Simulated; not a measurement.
# Sn: simulated valence spectra at two photon energies

Sn, tetragonal, space group I4₁/amd (No. 141), with a = 5.839 Å and c = 3.188 Å. Computed with LDA (a plane-wave cutoff of 420 eV and 14 × 14 × 14 k-points); the density of states was taken on 20 × 20 × 20 k-points. Each shell's density of states is weighted with its atomic cross section and its angular factor (linearly polarised light, analyser at 0°) and broadened (Gaussian of 0.2 eV, Lorentzian of 0.1 eV growing by 0.03 eV per eV of depth).

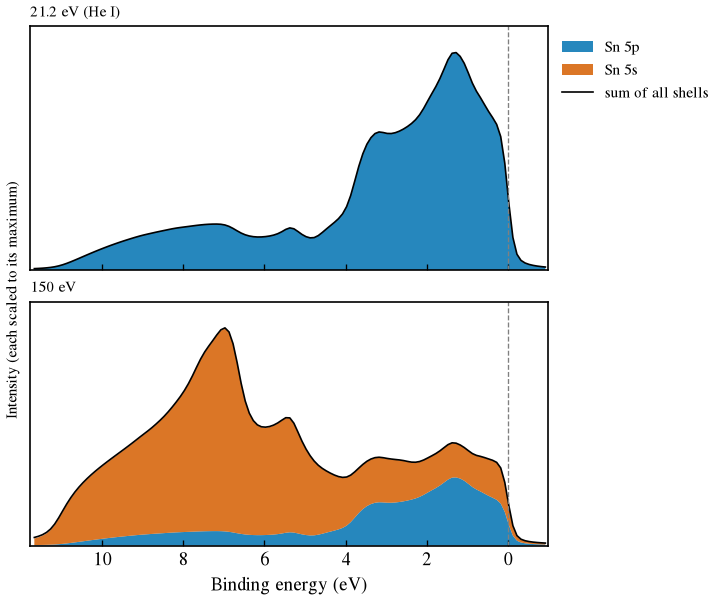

At 21.2 eV the plotted intensity is Sn 5p alone. At 150 eV the plotted intensity is mostly Sn 5s (77 %) with Sn 5p (23 %). The share of Sn 5s grows the most on going to the higher photon energy. Another strong line lies outside the plot: Sn 4d at 21.3 eV (with 150 eV photons). Measured levels of such inner shells lie deeper. Spin–orbit coupling, left out here, splits the Sn 4d line.

Measured spectra hold satellites and a background too, and their peaks are shifted by self-energy effects. Spin–orbit coupling is left out; with Sn it would split and shift some states.

Cost of the run (SCF, fields at the nuclei and DOS, LDA, Sn, 2 atoms, k-mesh 14×14×14, cutoff 420 eV, dense mesh 20×20×20): 11 s of wall time on 4 threads of Arm Neoverse V2, shared host.
